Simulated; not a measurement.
# Bands, cutoff and cost in G0W0 for CaF2 (Fluorite), part 2 of 2

Wanted: a G0W0 gap for CaF2 (Fluorite) that is converged in bands and cutoff, or an estimate of the limit.

G0W0 on PBE, plane waves, PAW. Known limits of the many-body steps: not at the basis limit; coarse k mesh.

So far. Step 4 (261 empty bands, screening to 200 eV): Against the run with 6×6×6 mesh, 121 empty bands, screening to 120 eV, the gap moves by +0.18 eV.

### Step 5. Changing the k mesh: 4×4×4 mesh, 121 empty bands, screening to 120 eV

A second mesh at equal bands and cutoff isolates the sampling error. Bands and cutoff differ from the step before, so it is read against an earlier run that matches them.

input.yaml

```yaml
crystal:
  lattice:
    - [0.0, 2.731, 2.731]
    - [2.731, 0.0, 2.731]
    - [2.731, 2.731, 0.0]
  atoms:
    - { symbol: Ca, position: [0.0, 0.0, 0.0] }
    - { symbol: F, position: [0.25, 0.25, 0.25] }
    - { symbol: F, position: [0.75, 0.75, 0.75] }
kpoints:
  mp_grid: { grid: [4, 4, 4] }
hamiltonian:
  xc: pbe
scf:
  occupations: { method: fixed }
gw:
  n_empty_bands: 121
  ecut_chi: 120
  qp_bands: [v2, c2]
  qp_kpoints: band_edges
  screening: { model: contour_deformation }
```

Launch:

```
$ dft run input.yaml --threads 3 --pin off --max-ram 92160MiB --backend cuda --events-out ev --progress --plain --runs-dir out --devices 1 --max-vram 13GiB  # rebuilt from the run's record
```

Numbers of over 12 decimals in the logs are rounded to 6 here.

What it wrote:

```text
GPUs: using 1 of 1 available (devices: 1).
[...]
GPU FFT provider: cuFFT
GPU libraries: cuBLAS 13.8.2, cuFFT 12.4.0, cuSOLVER 12.3.4
Crystal: 3 atoms, lattice volume = 40.738 Å³
Basis set: ecut = 420 eV, 821 PW (Γ)
Bands: 16, of which v1, the nominal top of the filled ones, is band 12 counted from 1 (11 counted from 0)
Symmetry: 48 space group operations
[...]
k-points: 8 of 64
[...]
6    14     12.8490    -9.2746    -4.5914   -16.9886  0.8540    16.0526    15.9716  root
     7    11      3.0492   -31.4922     5.5745   -23.8175  0.7937     0.9019     0.9489  root
     7    12      3.2363   -31.9515     5.6470   -24.2035  0.7940     1.0891     1.1352  root
     7    13     11.7759    -8.2465    -3.8181   -14.4034  0.8589    14.1545    14.1147  root
     7    14     13.0749    -8.5497    -4.8176   -16.5745  0.8462    16.3844    16.2822  root ?
[key lines of the parts left out:]
SCF converged after 6 iterations
Free energy (F): -3439.804156 eV
Fermi energy:    3.326400 eV
```

Run time: 6.7 s. Hardware: 1 × NVIDIA H100 80GB HBM3 (shared by 6 runs) with 3 threads of AMD EPYC 7R13 (Zen 3), shared host; peak memory 1 GiB; 7.1 s of CPU time.

Numbers from this step:

* bands summed: 133
* RPA ε∞ on this mesh (eigenvalues): 2.194, 2.194, 2.194
* plane waves in the screening matrix: 113
* G0W0 gap on the mesh: 10.34 eV
* k of the valence top: 0, -0.5, -0.5
* k of the conduction bottom: 0, 0, 0
* starting gap on the mesh: 7.301 eV
* least direct G0W0 gap on the computed points: 10.65 eV

Against the run with 6×6×6 mesh, 121 empty bands, screening to 120 eV, the gap moves by +0.007 eV.

### Step 6. Changing the frequency model: 6×6×6 mesh, 121 empty bands, screening to 120 eV, plasmon pole

A plasmon pole stands in for the full frequency dependence of the screening; this run shows what that costs in accuracy.

Changes to input.yaml since step 5:

```diff
@@ -10,3 +10,3 @@
 kpoints:
-  mp_grid: { grid: [4, 4, 4] }
+  mp_grid: { grid: [6, 6, 6] }
 hamiltonian:
@@ -20,2 +20,2 @@
   qp_kpoints: band_edges
-  screening: { model: contour_deformation }
+  screening: { model: godby_needs }
```

What it wrote:

```text
GPUs: using 1 of 1 available (devices: 1).
[...]
GPU FFT provider: cuFFT
GPU libraries: cuBLAS 13.8.2, cuFFT 12.4.0, cuSOLVER 12.3.4
Crystal: 3 atoms, lattice volume = 40.738 Å³
Basis set: ecut = 420 eV, 821 PW (Γ)
Bands: 16, of which v1, the nominal top of the filled ones, is band 12 counted from 1 (11 counted from 0)
Symmetry: 48 space group operations
[...]
k-points: 16 of 216
[...]
1    14     12.5530    -8.1272    -4.4783   -15.7743  0.8723    15.7607    15.7217  root
[...]
15    11      3.0223   -31.4522     5.5483   -23.7771  0.8108     0.8700     0.8955  root
    15    12      3.2647   -31.9754     5.6191   -24.2495  0.8104     1.1344     1.1579  root
    15    13     11.6804    -8.1849    -3.7257   -14.2938  0.8743    14.0841    14.0636  root
    15    14     13.0270    -9.2803    -4.4780   -17.0070  0.8709    16.3091    16.2758  root
[key lines of the parts left out:]
SCF converged after 7 iterations
Free energy (F): -3439.803808 eV
Fermi energy:    3.326241 eV
```

Elapsed: 16 s, on 1 × NVIDIA H100 80GB HBM3 (shared by 6 runs) with 3 threads; peak memory 1.2 GiB.

This step gave:

* bands summed: 133
* plasmon-pole fit frequency: 28.50 eV
* RPA ε∞ on this mesh (eigenvalues): 2.193, 2.193, 2.193
* plane waves in the screening matrix: 113
* G0W0 gap on the mesh: 10.35 eV
* k of the valence top: 0, -0.5, -0.5
* k of the conduction bottom: 0, 0, 0
* starting gap on the mesh: 7.301 eV
* least direct G0W0 gap on the computed points: 10.66 eV

Against the run with 6×6×6 mesh, 121 empty bands, screening to 120 eV, the gap moves by +0.012 eV.

### Step 7. Changing the files: 6×6×6 mesh, 121 empty bands, screening to 120 eV, hard PAW files

Other atomic data (hard PAW) test the pseudisation: the cutoff goes from 420 to 1050 eV, with the same valence electrons.

Changes to input.yaml since step 6:

```diff
@@ -13,2 +13,3 @@
   xc: pbe
+  pseudopotentials: { kind: paw, source: dft }
 scf:
@@ -20,2 +21,2 @@
   qp_kpoints: band_edges
-  screening: { model: godby_needs }
+  screening: { model: contour_deformation }
```

What it wrote:

```text
GPUs: using 1 of 1 available (devices: 1).
[...]
GPU FFT provider: cuFFT
GPU libraries: cuBLAS 13.8.2, cuFFT 12.4.0, cuSOLVER 12.3.4
Crystal: 3 atoms, lattice volume = 40.738 Å³
Basis set: ecut = 1050 eV, 3143 PW (Γ)
Bands: 16, of which v1, the nominal top of the filled ones, is band 12 counted from 1 (11 counted from 0)
Symmetry: 48 space group operations
[...]
k-points: 16 of 216
[...]
1    14     12.5474    -8.1245    -4.7510   -15.7686  0.8518    15.5135    15.4406  root
[...]
15    11      3.0166   -31.4537     5.5559   -23.7778  0.7936     0.8486     0.8966  root
    15    12      3.2590   -31.9757     5.6215   -24.2489  0.7941     1.1078     1.1538  root
    15    13     11.6746    -8.1816    -3.8868   -14.2923  0.8590    13.9335    13.8985  root
    15    14     13.0186    -9.2519    -4.7431   -16.9699  0.8522    16.0667    15.9935  root
[key lines of the parts left out:]
SCF converged after 9 iterations
Free energy (F): -3439.826823 eV
Fermi energy:    3.320645 eV
```

Wall time 17 s (1 × NVIDIA H100 80GB HBM3 (shared by 6 runs) with 3 threads); peak memory 1.2 GiB; 27 s of CPU time.

This step gave:

```yaml
bands_summed: 133
rpa_eps_infinity_on_this_mesh_eigenvalues: 2.194, 2.194, 2.194
plane_waves_in_the_screening_matrix: 113
g0w0_gap_on_the_mesh: 10.33 eV
k_of_the_valence_top: 0, -0.5, -0.5
k_of_the_conduction_bottom: 0, 0, 0
starting_gap_on_the_mesh: 7.294 eV
least_direct_g0w0_gap_on_the_computed_points: 10.64 eV
```

Against the run with 6×6×6 mesh, 121 empty bands, screening to 120 eV, the gap moves by −0.003 eV.

### Step 8. Side by side

Times are wall times on 1 × NVIDIA H100 80GB HBM3 (shared by 6 runs) with 3 threads of AMD EPYC 7R13 (Zen 3), shared host, good to a factor of about two.

```
 mesh        files            frequency  bands summed  cutoff (eV)  start (eV)  G0W0 (eV)   time  host memory (GiB)
6×6×6  default PAW  contour deformation            54           60       7.301     10.435  8.6 s               0.98
6×6×6  default PAW  contour deformation           133          120       7.301     10.338   13 s                1.1
6×6×6  default PAW  contour deformation           273          200       7.301     10.516   12 s                1.3
4×4×4  default PAW  contour deformation           133          120       7.301     10.345  6.7 s                1.0
6×6×6  default PAW         plasmon pole           133          120       7.301     10.350   16 s                1.2
6×6×6     hard PAW  contour deformation           133          120       7.294     10.334   17 s                1.2
```

How the two edges are built up, in eV (the quasiparticle level is the starting level plus Σx plus Σc less Vxc):

```
      run               edge  start      Σx     Σc     Vxc     Z     QP
 54 bands        valence top   3.33  -32.08   5.62  -24.36  0.80   1.23
 54 bands  conduction bottom  10.63   -5.99  -3.24  -10.28  0.89  11.67
133 bands        valence top   3.33  -32.08   5.64  -24.36  0.79   1.25
133 bands  conduction bottom  10.63   -5.99  -3.33  -10.28  0.88  11.58
273 bands        valence top   3.33  -32.08   5.44  -24.36  0.79   1.05
273 bands  conduction bottom  10.63   -5.99  -3.34  -10.28  0.88  11.57
```

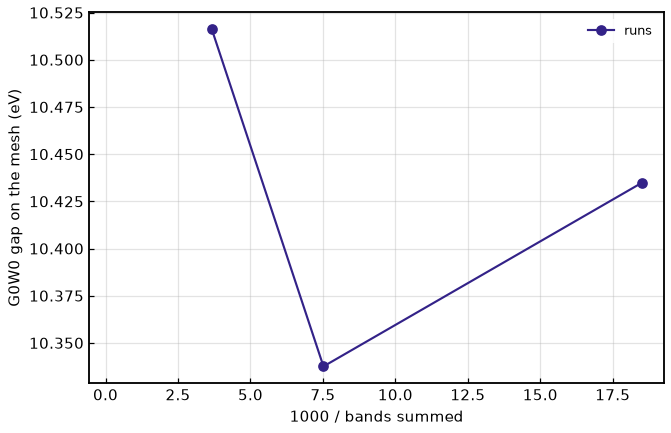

The gap against one over the number of bands.

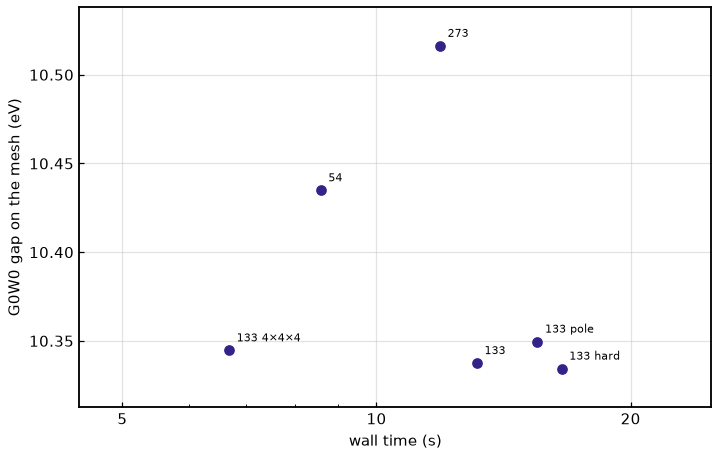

Result against wall time.

### Step 9. What came out

```json
{"54 bands, 60 eV": "10.435 eV", "133 bands, 120 eV": "10.338 eV", "273 bands, 200 eV": "10.516 eV", "mesh and start": "6×6×6, PBE"}
```

From 54 to 273 bands the gap moves by +0.08 eV. Σc changes by −0.18 eV at the valence top and −0.10 eV at the conduction bottom, so both edges matter. The gap turns back along the series, so no limit is drawn from it. On the 4×4×4 mesh in place of 6×6×6 the gap differs by +0.01 eV, of which −0.0001 eV is already in the start. The plasmon-pole model gives +0.01 eV against contour deformation, 0 % of the correction, and saved no time in this program. Hard PAW files move the gap by −0.003 eV at equal bands and cutoff, −0.01 eV of it in the start.

[Paths, hosts, dates, memory and timing lines, banners, echoed tables and standing remarks are left out of the program output.]

[Logs are printed without paths, hosts, clocks, repeated set-up lines and the standing remarks that a program may print on its own settings, such as how far it seeks lower states.]

[Runs of the session that timed out or met a known fault of the program may be left out.]

[Cells called generated may have been cut or substituted from an entry of the Crystallography Open Database or the Materials Project.]

[Hosts, paths, dates, database ids (printed as entryN), source tags and the programs' standing remarks are cut or masked in the printed files.]
